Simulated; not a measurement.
# Ti3As2: from a guess to a relaxed structure, part 2 of 2

The task: take a trial cell of Ti3As2 to zero force and stress.

DFT PBE, scalar-relativistic, plane waves, PAW. Earlier steps stand in the parts before.

### 4 Spin check on a coarse mesh

Input file input.yaml:

```yaml
crystal:
  lattice:
    - [4.6782819708, 0.0, 0.0]
    - [0.0, 4.6782819708, 0.0]
    - [0.0, 0.0, 4.6782819708]
  atoms:
    - { symbol: Ti, position: [0.5, 0.0, 0.0], spin: 1.0 }
    - { symbol: Ti, position: [0.0, 0.5, 0.0], spin: 1.0 }
    - { symbol: Ti, position: [0.0, 0.0, 0.5], spin: 1.0 }
    - { symbol: As, position: [0.5, 0.5, 0.5] }
    - { symbol: As, position: [0.0, 0.0, 0.0] }
basis:
  ecutwfc: 420
kpoints:
  mp_grid: { grid: [4, 4, 4] }
hamiltonian:
  xc: pbe
scf:
  occupations: { method: gaussian, width: 0.1 }
  lower_state_search: "off"
output:
  forces: true
  stress: true
  eigenvalues: true
  populations: true
magnetization:
  spin_polarized: true
```

Launch:

```console
dft run input.yaml --threads 1 --pin off --max-ram 2048MiB --backend cpu --events-out ev --progress --plain --runs-dir out
```

The program printed, cut to the lines that bear on the results:

```text
[...]
SCF converged after 16 iterations
an eigenvalue changed by more than its tolerance at an iteration that met the thresholds in force, so the SCF went on 1 time: the last check found none over its tolerance
Magnetization: 2.9578 μB (34.4789 up, 31.5211 down)
Absolute magnetization: 3.0259 μB (∫|ρ↑−ρ↓|, with the PAW one-centre terms)
Spin contamination: 0.0208 ħ² per cell (⟨S²⟩ above its minimum at these occupations)
Per-site moments (μB) at R_I (Å): [(0.6283638067900015, 0.9648956564774999), (0.6283638067900009, 0.9648956564774999), (0.6283638067900019, 0.9648956564774999), (-0.023208225740752236, 1.3645685236653713), (0.004739172044579558, 0.9648956564774999)]
Free energy (F): -17210.537178 eV
[...]
E sigma→0 (E₀):  -17210.523015 eV
Entropy (-TS):   -0.028328 eV (-5.666 meV/atom)
Fermi energy:    11.272786 eV
[...]
--- Forces (eV/Å), atoms counted from 1 ---
  atom   1  Ti     0.00000000    -0.00000000    -0.00000000
  atom   2  Ti     0.00000000     0.00000000     0.00000000
  atom   3  Ti     0.00000000    -0.00000000     0.00000000
  atom   4  As     0.00000000     0.00000000     0.00000000
  atom   5  As    -0.00000000     0.00000000     0.00000000
[...]
--- Stress (GPa, compression-positive) ---
        1.448575      -0.000000       0.000000
        0.000000       1.448575       0.000000
        0.000000      -0.000000       1.448575
  P = ⅓ Tr σ = 1.4486 GPa (14.486 kbar)
--- Band table (eV; the first three rows and the last of 20) ---
[...]
--- Löwdin populations: 5 sites ---
  site symbol       q [e]    m [muB]
     0     Ti     11.4864     0.9742
     1     Ti     11.4864     0.9742
     2     Ti     11.4864     0.9742
     3     As     15.6638    -0.0647
     4     As     15.4513    -0.0190
  spilling = 0.006448 (of n_electrons = 66.000000)
```

Wall time 8.8 s (1 thread of Arm Neoverse V2, shared host); peak memory 0.4 GiB.

Site by site:

```tsv
atom	moment in the atom's sphere (μB)	Löwdin electrons
Ti1	0.63	11.49
Ti2	0.63	11.49
Ti3	0.63	11.49
As4	-0.02	15.66
As5	0.00	15.45
```

The Löwdin counts miss 0.43 of the 66 electrons, which the atomic orbitals do not span, so they are no charges.

The same cell is solved with trial moments on Ti. The largest site moment that stays is 0.63 μB and the cell's total 2.96 μB. The workflow keeps spin only above 0.25 μB on a site, so spin is kept from here on.

### 5 Relaxation on the finer mesh

The end of the coarse run is made exact in the group found at a tolerance of 0.06 Å and reduced to its primitive cell.

Input file input.yaml:

```yaml
crystal:
  lattice:
    - [4.6782819708, 0.0, 0.0]
    - [0.0, 4.6782819708, 0.0]
    - [0.0, 0.0, 4.6782819708]
  atoms:
    - { symbol: Ti, position: [0.5, 0.0, 0.0], spin: 0.69 }
    - { symbol: Ti, position: [0.0, 0.5, 0.0], spin: 0.69 }
    - { symbol: Ti, position: [0.0, 0.0, 0.5], spin: 0.69 }
    - { symbol: As, position: [0.5, 0.5, 0.5] }
    - { symbol: As, position: [0.0, 0.0, 0.0] }
basis:
  ecutwfc: 420
kpoints:
  mp_grid: { grid: [8, 8, 8] }
hamiltonian:
  xc: pbe
scf:
  occupations: { method: gaussian, width: 0.1 }
output:
  forces: true
  stress: true
  eigenvalues: true
  populations: true
  write_density: true
  write_potential: true
  elf: true
  volumetric_format: npy
magnetization:
  spin_polarized: true
relax:
  adjacent_minimum: "off"
  f_tol: 0.01
  max_steps: 80
  cell: { stress_tol: 0.05 }
```

Launch:

```console
dft run input.yaml --threads 1 --pin off --max-ram 2048MiB --backend cpu --events-out ev --progress --plain --runs-dir out
```

The program printed, cut to the lines that bear on the results:

```text
Warning: RAYON_NUM_THREADS=1 ignored (pool sized by the plan → 1); use --threads N
[...]
Pseudopotentials: kind: paw
Pseudopotential: Ti, paw, valence charge 12, recommended cutoff 420 eV (normal), Ti.paw
Pseudopotential: As, paw, valence charge 15, recommended cutoff 420 eV (normal), As.paw
Functional definition: PBE
[...]
Crystal: 5 atoms, lattice volume = 102.390 Å³
Basis set: ecut = 420 eV, 2007 PW (Γ), exchange–correlation on 64×64×64 points (8 copies of the dense FFT grid, shifted against one another)
Bands: 41, of which v1, the nominal top of the filled ones, is band 33 counted from 1 (32 counted from 0)
Symmetry: 48 space group operations
Space group: Pm-3m (ITA 221), of the structure as read, at distance tolerance 4.7e-5 Å
Magnetic group: BNS 221.92 (UNI 1594), of the structure as read, at distance tolerance 4.7e-5 Å
k-points: 35 of 512
[...]
Starting moments: Σ|m| = 2.07 μB on 3 of 5 sites
[...]
  F+E_penalty+E_count = -17210.56706609 eV   max|allowed force component| = 1.424e-29 eV/Å   (the final SCF, on the basis selected at the relaxed cell)
  cell:  # Å, volume = 104.6448 Å³
    - [4.7123677194220495, 8.024708101613482e-35, 1.925929944387236e-34]
    - [3.3703774026776627e-34, 4.7123677194220495, 0.0]
    - [1.925929944387236e-34, 0.0, 4.7123677194220495]
  atoms:
    - { symbol: Ti, position: [0.5, 1.2075788801950636e-34, 4.048133746108885e-35] }
    - { symbol: Ti, position: [-2.538660145860717e-35, 0.5, 1.3036362911198739e-35] }
    - { symbol: Ti, position: [-2.449463978577405e-34, 1.783923345743406e-35, 0.5] }
    - { symbol: As, position: [0.5, 0.5, 0.5] }
    - { symbol: As, position: [1.5300573311566918e-34, -7.135693382972244e-35, -1.440861163869605e-35] }
--- Löwdin populations: 5 sites ---
  site symbol       q [e]    m [muB]
     0     Ti     11.4720     1.1242
     1     Ti     11.4720     1.1242
     2     Ti     11.4720     1.1242
     3     As     15.6806    -0.0805
     4     As     15.4750    -0.0382
  spilling = 0.006493 (of n_electrons = 66.000000)
```

Run time: 86 s. Hardware: 1 thread of Arm Neoverse V2, shared host; peak memory 0.53 GiB.

Relaxation path:

```csv
step,energy from step 1 (eV/cell),largest force component (eV/Å),pressure (GPa),volume (Å³)
1,0.0000,0.0000,1.74,102.39
2,-0.0116,0.0000,0.25,104.31
3,-0.0118,0.0000,0.01,104.64
4,-0.0120,0.0000,0.01,104.64
```

Step 1 is the start. Step 4 repeats the geometry before it on a plane-wave basis chosen anew for that cell, so its energy need not be comparable with the rows above.

|  | before | after | change |
| --- | --- | --- | --- |
| a (Å) | 4.678 | 4.712 | +0.7 % |
| b (Å) | 4.678 | 4.712 | +0.7 % |
| c (Å) | 4.678 | 4.712 | +0.7 % |
| volume (Å³/atom) | 20.48 | 20.93 | +2.2 % |
| shortest distance (Å) | 2.339 | 2.356 | +0.7 % |
| space group (0.01 Å) | Pm-3m | Pm-3m | same |

The run keeps the 48 symmetry operations of the start, so it could not have lowered the symmetry.

By site:

```tsv
atom	moment in the atom's sphere (μB)	Löwdin electrons
Ti1	0.72	11.47
Ti2	0.72	11.47
Ti3	0.72	11.47
As4	-0.03	15.68
As5	0.00	15.48
```

The Löwdin counts miss 0.43 of the 66 electrons, which the atomic orbitals do not span, so they are no charges.

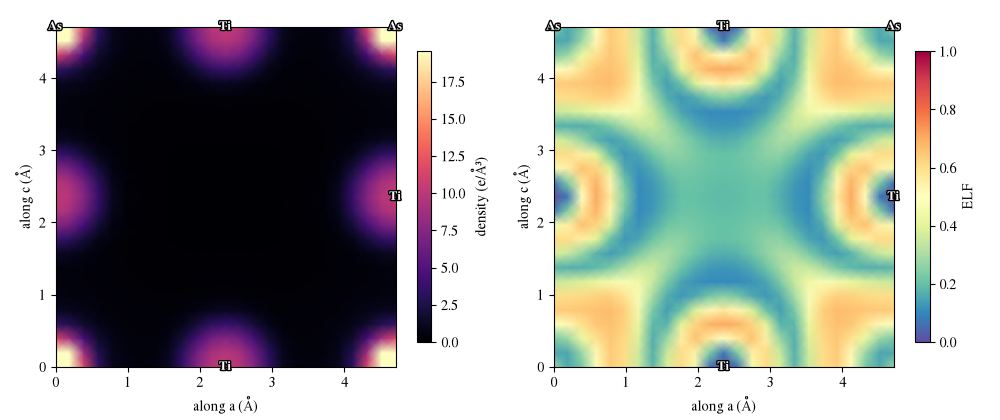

Density (left) and ELF (right) in a lattice plane of the grid's cell (edges 4.71 and 4.71 Å, at 0.000 of the third edge), which holds Ti and As. Only atoms in the plane are labelled; the density scale stops at 19.53 e/Å³. Both are smooth fields of the valence electrons: close to the nuclei they are not physical.

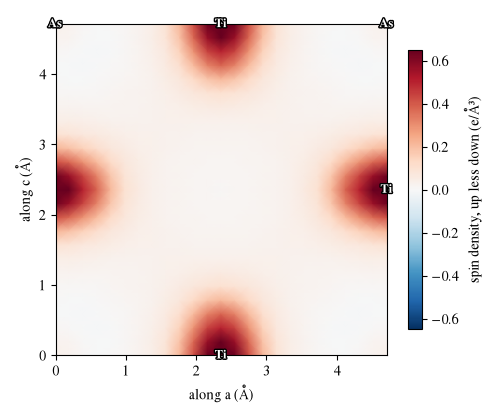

Spin density in a lattice plane of the grid's cell (edges 4.71 and 4.71 Å, at 0.000 of the third edge), which holds Ti and As.

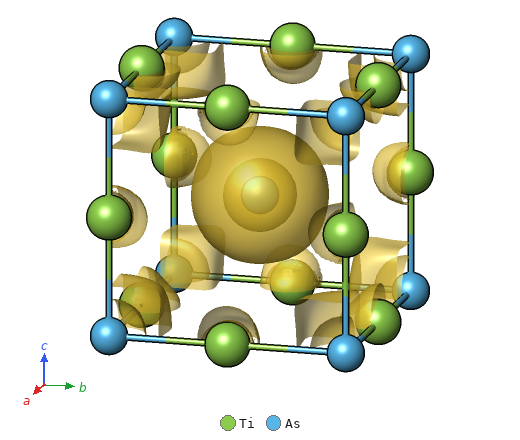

Surface of ELF = 0.60, drawn in one cell.

Outside the cores ELF peaks at 0.67 beside As, off the lines to its neighbours, 1.1 Å from As; 0.66 in the shell around As, 0.9 Å from As.

### 6 Results

The summary covers parts 1 to 2. Changes of volume or cell count from the first structure of part 1.

| quantity | value |
| --- | --- |
| symmetry at the end (tolerance 0.05 Å) | space group Pm-3m (No. 221) |
| conventional cell | a = 4.712 Å, b = 4.712 Å, c = 4.712 Å, α = 90.00°, β = 90.00°, γ = 90.00° |
| volume | 20.93 Å³/atom |
| energy over the elements | +0.14 eV/atom |
| gap on the mesh | none (metal) |
| total moment | 3.39 μB/cell |

The space group Pm-3m (No. 221) is kept, and the volume per atom grows by 15.2 % from the first guess. With a positive formation energy it can't be a ground state. No finished test with a distortion of lower symmetry is shown, so the end may be a saddle point. Other magnetic orders were not searched.
